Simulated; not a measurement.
**Single-point calculation, with input and output: HgO**

HgO (Immm, 2 atoms in the cell), computed with DFT PBE, spin-orbit coupling, plane waves, PAW.

The structure derives from an entry of the Crystallography Open Database. It belongs to a series of runs on one base structure; here: spin-orbit coupling: topological invariants. Figures and captions count atoms from 1; the log counts them from 0 in places.

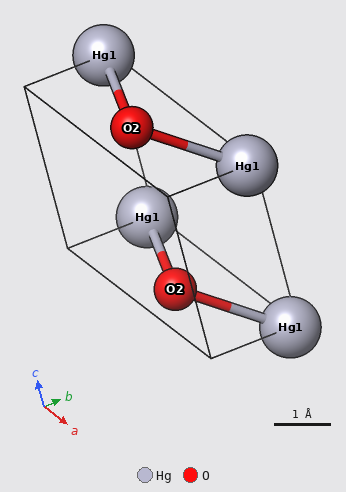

**Figure 1.** The structure (ball-and-stick view of the reduced cell, seen slightly off an axis; atoms are numbered from 1 in the order of the input).

Input:
```yaml
crystal:
  lattice:
    - [-1.6909827107, 2.8089285644, 1.6977853225]
    - [1.6909827107, -2.8089285644, 1.6977853225]
    - [1.6909827107, 2.8089285644, -1.6977853225]
  atoms:
    - { symbol: Hg, position: [0.085, 0.085, 0.0] }
    - { symbol: O, position: [0.585, 0.085, 0.5] }
basis:
  ecutwfc: 420
  ecutrho_ratio: 4
kpoints:
  mp_grid: { grid: [8, 8, 8] }
hamiltonian:
  xc: pbe
scf:
  occupations: { method: gaussian, width: 0.05 }
output:
  forces: true
  stress: true
  eigenvalues: true
  populations: true
  topological_invariants: true
magnetization:
  noncollinear: true
  spin_orbit: true
```

Machine: 4 threads of AMD EPYC (Zen 5), 176 GiB of memory available, shared host.

Command:
```bash
dft run input.yaml --threads 4 --pin off --max-ram 9216MiB --backend cpu --events-out ev --progress --plain --runs-dir out
```

The program's output:
```
band count auto-derived: 40 (N_el = 26.0; filled up to band 26; 34 without output.topological_invariants, output.pair_interaction, output.eigenstates.de_dk, output.active_space.bands or, under a hybrid functional, output.transmission)
Engine: dft, x86_64-unknown-linux-gnu
Pseudopotentials: kind: paw_fr
Pseudopotential: Hg, paw_fr, valence charge 20, recommended cutoff 420 eV (normal), Hg.paw#standard-fr
Pseudopotential: O, paw_fr, valence charge 6, recommended cutoff 420 eV (normal), O.paw#standard-fr
Functional definition: PBE
  parameter kappa = 0.804
  parameter beta = 0.06672455060314922
  exchange = pbe_x(kappa = kappa, mu = beta*pi^2/3)
  correlation = pbe_c(beta = beta)
non-collinear run that drives no moment, with spin-orbit: no starting moment large enough to seed its density (crystal.atoms[].spin), no starting occupations that ask for one, no magnetisation constraint and no magnetic field, so the semilocal B_xc is pinned to zero
Crystal: 2 atoms, lattice volume = 32.257 Å³
Basis set: ecut = 420 eV, 625 PW (Γ), exchange–correlation on 50×50×50 points (8 copies of the dense FFT grid, shifted against one another)
Bands: 40, of which v1, the nominal top of the filled ones, is band 26 counted from 1 (25 counted from 0)
Symmetry: 8 space group operations + 8 with time reversal
Magnetic group: BNS 71.534 (UNI 632), of the structure as read, at distance tolerance 3.2e-5 Å
k-points: 95 of 512
Projection manifold: j_resolved (fully-relativistic pseudo-atomic orbitals)
Non-local potential: Hg, projectors of the file, l = 0: 3, l = 1: 4, l = 2: 4, l = 3: 2
Non-local potential: O, projectors of the file, l = 0: 2, l = 1: 4, l = 2: 2
PAW form: soft (Blöchl's): semilocal exchange-correlation on the pseudo side does not see the compensation charge
PAW one-centre angular grid: Hg, 590 points (default); XC on 64 Gauss nodes
PAW one-centre angular grid: O, 110 points (default); XC on 64 Gauss nodes
Initial density: superposition of atomic densities (chi_scale 0.1, normalization cell, long waves kept (reshape's long-wave potential 0.00 eV rms))
Initial wavefunctions: pseudopotential atomic-orbital guess
Functional: x = pbe(κ = 0.804, μ = 0.2195149727645171), c = pbe(β = 0.06672455060314922)
SCF iter   1: F=—  HF=-14419.499093 eV  |F-HF|=—  |Δ(HF+E_count)|=         —  Δρ=7.68e-2  dr2=1.32e0  dr2_m=0.00e0 (ungated)  ethr=3.10e-3  |M|=0.00e0 ∫|m|=0.00e0 μB  |m|>n=0.0e0 m-floor=0.0e0 τ_xc=0.0e0  β_m=0.30  ⟨swp⟩=6.2  Hψ=8221  notcnv=0  defer=316
preconditioner: auto → none  [insulator: Δε(μ)=0.054 eV  Ē_g=17.688 eV  σ=0.050 eV  W_gap=0.54  n_scr=14 (ndim 8)  ℏωp=27.7 eV  f_vac=0.002  D(μ)=0.37/eV (n_scr^D=0)  ε∞_Penn≈3.5]
SCF iter   2: F=—  HF=-14419.212660 eV  |F-HF|=—  |Δ(HF+E_count)|=   2.86e-1  Δρ=3.24e-2  dr2=1.87e-1  dr2_m=0.00e0 (ungated)  ethr=3.10e-3  |M|=0.00e0 ∫|m|=0.00e0 μB  |m|>n=0.0e0 m-floor=0.0e0 τ_xc=0.0e0  β_m=0.29  ⟨swp⟩=2.9  Hψ=3439  notcnv=0  defer=646
SCF iter   3: F=—  HF=-14419.193499 eV  |F-HF|=—  |Δ(HF+E_count)|=   1.92e-2  Δρ=2.22e-2  dr2=4.69e-2  dr2_m=0.00e0 (ungated)  ethr=7.20e-4  |M|=0.00e0 ∫|m|=0.00e0 μB  |m|>n=0.0e0 m-floor=0.0e0 τ_xc=0.0e0  β_m=0.46  ⟨swp⟩=2.0  Hψ=2588  notcnv=0  defer=662
SCF iter   4: F=—  HF=-14419.200664 eV  |F-HF|=—  |Δ(HF+E_count)|=   7.17e-3  Δρ=6.16e-3  dr2=4.47e-3  dr2_m=0.00e0 (ungated)  ethr=1.80e-4  |M|=0.00e0 ∫|m|=0.00e0 μB  |m|>n=0.0e0 m-floor=0.0e0 τ_xc=0.0e0  β_m=0.49  ⟨swp⟩=2.1  Hψ=1980  notcnv=0  defer=670
SCF iter   5: F=—  HF=-14419.201600 eV  |F-HF|=—  |Δ(HF+E_count)|=   9.36e-4  Δρ=6.71e-4  dr2=3.99e-5  dr2_m=0.00e0 (ungated)  ethr=1.72e-5  |M|=0.00e0 ∫|m|=0.00e0 μB  |m|>n=0.0e0 m-floor=0.0e0 τ_xc=0.0e0  β_m=0.67  ⟨swp⟩=2.2  Hψ=2425  notcnv=0  defer=670
SCF iter   6: F=—  HF=-14419.201613 eV  |F-HF|=—  |Δ(HF+E_count)|=   1.28e-5  Δρ=5.84e-5  dr2=2.99e-7  dr2_m=0.00e0 (ungated)  ethr=1.53e-7  |M|=0.00e0 ∫|m|=0.00e0 μB  |m|>n=0.0e0 m-floor=0.0e0 τ_xc=0.0e0  β_m=0.73  ⟨swp⟩=2.0  Hψ=2415  notcnv=0  defer=670
SCF iter   7: F=-14419.201613 eV  HF=-14419.201613 eV  |F-HF|=1.94e-9  |Δ(HF+E_count)|=   1.80e-7  Δρ=1.01e-5  dr2=1.44e-8  dr2_m=0.00e0 (ungated)  ethr=3.85e-10  |M|=0.00e0 ∫|m|=0.00e0 μB  |m|>n=0.0e0 m-floor=0.0e0 τ_xc=0.0e0  ⟨swp⟩=10.9  Hψ=9539  notcnv=0
Converged-ψ floor refinement (derivative, response, wavefunction or occupation consumer): ⟨swp⟩=6.4  Hψ=15720  notcnv=0
SCF 1 converged in 7 iterations: F = -14419.201613 eV  dr2 = 1.44e-8
  greatest PAW one-centre occupation: 1.000 electrons in one spin orbital (limit 2), on the Hg atom at site 0 (counted from 0), in its partial waves of l = 0
```

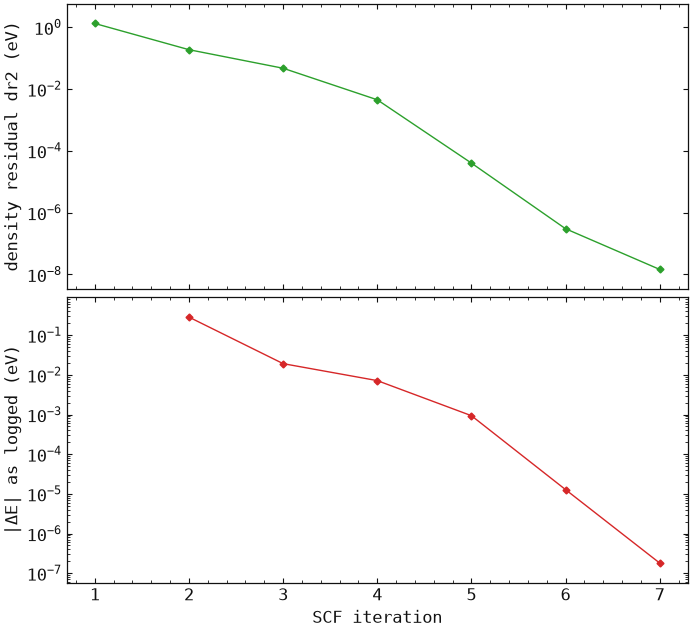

**Figure 2.** Convergence of the self-consistent field: density residual dr2 and size of the energy change against the SCF iteration. The residual falls at every step.

```
NSCF: frozen V_eff on 256 k-points
SCF converged after 7 iterations
Magnetization: |M| = 0.0000 μB,  M = (+0.0000, +0.0000, +0.0000) μB
Absolute magnetization: 0.0000 μB (∫|m|)
  site 0: m = (+0.0000, +0.0000, +0.0000) μB, |m| = 0.0000 μB  (R = 0.99 Å)
  site 1: m = (+0.0000, +0.0000, +0.0000) μB, |m| = 0.0000 μB  (R = 0.99 Å)
Free energy (F): -14419.201613 eV
Harris-Foulkes:  -14419.201613 eV  (|F-HF|=1.94e-9)
Internal energy: -14419.201067 eV  (E = F + TS)
E sigma→0 (E₀):  -14419.201340 eV
Entropy (-TS):   -0.000547 eV (-0.273 meV/atom)
Fermi energy:    11.320042 eV
--- Per-component energies (eV) ---
  E_band       = -419.114194
  E_kinetic    = 772.971392
  E_local      = -2868.937556  (includes V_loc(G=0)·N_el)
  E_nonlocal   = 108.023738
  E_hartree    = 1195.100149
  E_xc         = -291.953807
  E_vxc        = -353.459931  (∫ρ·V_xc dr)
  E_paw        = -10131.529593  (= ΣΔE_a)
  E_vpaw       = -467.915452  (= ΣTr[D̂ρ^β])
  E_aug_tail   = 0.003167  (compensation charges beyond the density's cutoff)
  E_ewald      = -3202.878557
  E_smearing   = -0.000547  (= −TS)
  E_closure    = -0.000000  (closes the sum)
  Σ components = -14419.201613   (vs F -14419.201613, Δ=0.00e0)
--- Forces (eV/Å), atoms counted from 1 ---
  atom   1  Hg    -0.00000000    -0.00000000     0.00000000
  atom   2  O      0.00000000     0.00000000     0.00000000
  max |Σ_I F_I| component: 1.81e-29 eV/Å
--- Stress (GPa, compression-positive) ---
       -4.931196       0.000000       0.000000
        0.000000      -4.659248      -0.000000
        0.000000      -0.000000      -5.161619
  P = ⅓ Tr σ = -4.9174 GPa (-49.174 kbar)
--- Band table (eV; the first three rows and the last of 95) ---
  k-point 0: bands = ["-102.0524", "-102.0524", "-64.1539", "-64.1539", "-45.9185", "-45.9185", "-45.9121", "-45.9121", "-6.1778", "-6.1778", "4.4572", "4.4572", "4.5972", "4.5972", "6.2016", "6.2016", "6.3770", "6.3770", "6.5476", "6.5476", "8.6527", "8.6527", "9.0367", "9.0367", "9.1652", "9.1652", "9.7144", "9.7144", "23.1114", "23.1114", "24.5826", "24.5826", "26.9189", "26.9189", "27.4205", "27.4205", "27.5231", "27.5231", "27.8895", "27.8895"]
  k-point 1: bands = ["-102.0523", "-102.0523", "-64.1541", "-64.1541", "-45.9194", "-45.9194", "-45.9131", "-45.9131", "-6.1006", "-6.1006", "4.4189", "4.4189", "4.5754", "4.5754", "6.0962", "6.0962", "6.2878", "6.2878", "6.4220", "6.4220", "7.6653", "7.6653", "9.4988", "9.4988", "9.7761", "9.7761", "10.5139", "10.5139", "21.6769", "21.6769", "24.0129", "24.0129", "25.3043", "25.3043", "26.3614", "26.3614", "28.3114", "28.3114", "28.4808", "28.4808"]
  k-point 2: bands = ["-102.0522", "-102.0522", "-64.1546", "-64.1546", "-45.9221", "-45.9221", "-45.9148", "-45.9148", "-5.9072", "-5.9072", "4.2384", "4.2384", "4.4698", "4.4698", "5.5821", "5.5821", "6.1439", "6.1439", "6.3677", "6.3677", "7.3136", "7.3136", "10.1170", "10.1170", "10.3365", "10.3365", "12.0528", "12.0528", "19.0857", "19.0857", "22.2090", "22.2090", "24.5018", "24.5018", "25.3103", "25.3103", "29.0718", "29.0718", "29.4469", "29.4469"]
  k-point 94: bands = ["-102.0522", "-102.0522", "-64.1548", "-64.1548", "-45.9249", "-45.9249", "-45.9145", "-45.9145", "-5.8741", "-5.8741", "4.3799", "4.3799", "5.0478", "5.0478", "6.2823", "6.2823", "6.9363", "6.9363", "6.9529", "6.9529", "7.3125", "7.3125", "8.6267", "8.6267", "8.7913", "8.7913", "11.4610", "11.4610", "16.8601", "16.8601", "22.5112", "22.5112", "23.5918", "23.5918", "23.6538", "23.6538", "30.8747", "30.8747", "34.3602", "34.3602"]
--- Löwdin populations: 2 sites ---
  site symbol       q [e]
     0     Hg     18.8344
     1      O      6.9957
  spilling = 0.006535 (of n_electrons = 26.000000)
--- Topological invariants of the lowest 26 bands, as many as the electrons (of this functional, at the state reached) ---
  no Z2 indices: the filled and the empty bands are not found separated everywhere
  by the parities at the time-reversal-invariant momenta: Z2 = 1;(000), z4 = 3, if the filled and the empty bands are apart between them
  bands 26 and 27 are not found separated in these cells of the mesh, within one of each symmetry-equivalent set of those that the search began with, neighbours on one line: 4
    smallest gap kept 0.0030 eV, known to 3.2e-3 eV, at k = (0.0461, 1.0000, 0.9541) in reciprocal vectors, cells: 4
  unless the bands touch there, this mesh does not resolve the cell: use a denser kpoints.mp_grid, a higher basis.ecutwfc or a larger scf.n_extra_bands
  smallest direct gap kept (no minimum is searched for): 0.0030 eV, known to 3.2e-3 eV, at k = (0.0461, 1.0000, 0.9541) in reciprocal vectors
  plane       ν
  k1 = 0      –   in a cell that reaches it, or an image of one, bands 26 and 27 are not found separated: smallest gap kept 0.0030 eV, known to 3.2e-3 eV, at k = (0.0461, 1.0000, 0.9541) in reciprocal vectors
  k1 = 1/2    0
  k2 = 0      –   in a cell that reaches it, or an image of one, bands 26 and 27 are not found separated: smallest gap kept 0.0030 eV, known to 3.2e-3 eV, at k = (0.0461, 1.0000, 0.9541) in reciprocal vectors
  k2 = 1/2    0
  k3 = 0      –   in a cell that reaches it, or an image of one, bands 26 and 27 are not found separated: smallest gap kept 0.0030 eV, known to 3.2e-3 eV, at k = (0.0461, 1.0000, 0.9541) in reciprocal vectors
  k3 = 1/2    0
```

File populations.tsv:
```
# site	symbol	l	j	q
# orbitals = lowdin
# n_electrons = 26.000000
# spilling = 0.006535
0	Hg	0_5S	0.5	1.997311
0	Hg	0_6S	0.5	0.898420
0	Hg	1_5P	0.5	1.999786
0	Hg	1_5P	1.5	3.999330
0	Hg	2_5D	1.5	3.984463
0	Hg	2_5D	2.5	5.955112
1	O	0_2S	0.5	1.959425
1	O	1_2P	0.5	1.679788
1	O	1_2P	1.5	3.356466
```

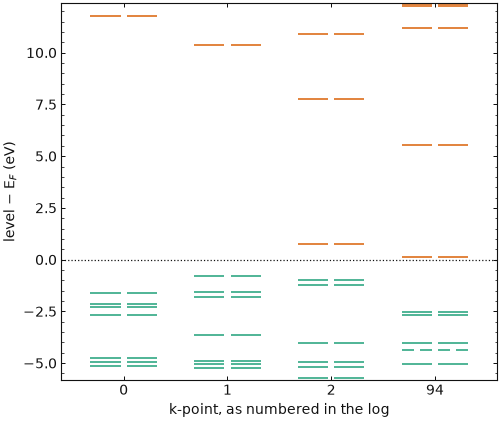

**Figure 3.** Kohn–Sham levels near the Fermi level (dotted) at the few k-points that the log prints; levels within 0.02 eV of each other stand side by side. The system is metallic on the full mesh.

Summary:

| quantity | value |
| --- | --- |
| outcome | converged |
| space group (tolerance 0.01 Å) | Immm (71) |
| electrons treated | 26 |
| free energy | −14419.2016 eV |
| Fermi energy | 11.320 eV |
| gap on the k-point mesh | none (metallic) |
| net moment of the cell | 0.00 μB |
| integrated absolute moment | 0.00 μB |
| pressure | −4.92 GPa |
| largest force (length of the vector) | under 0.001 eV/Å |
| wall time | 81 s (CPU time 5 min) |
| peak memory | 0.8 GiB |
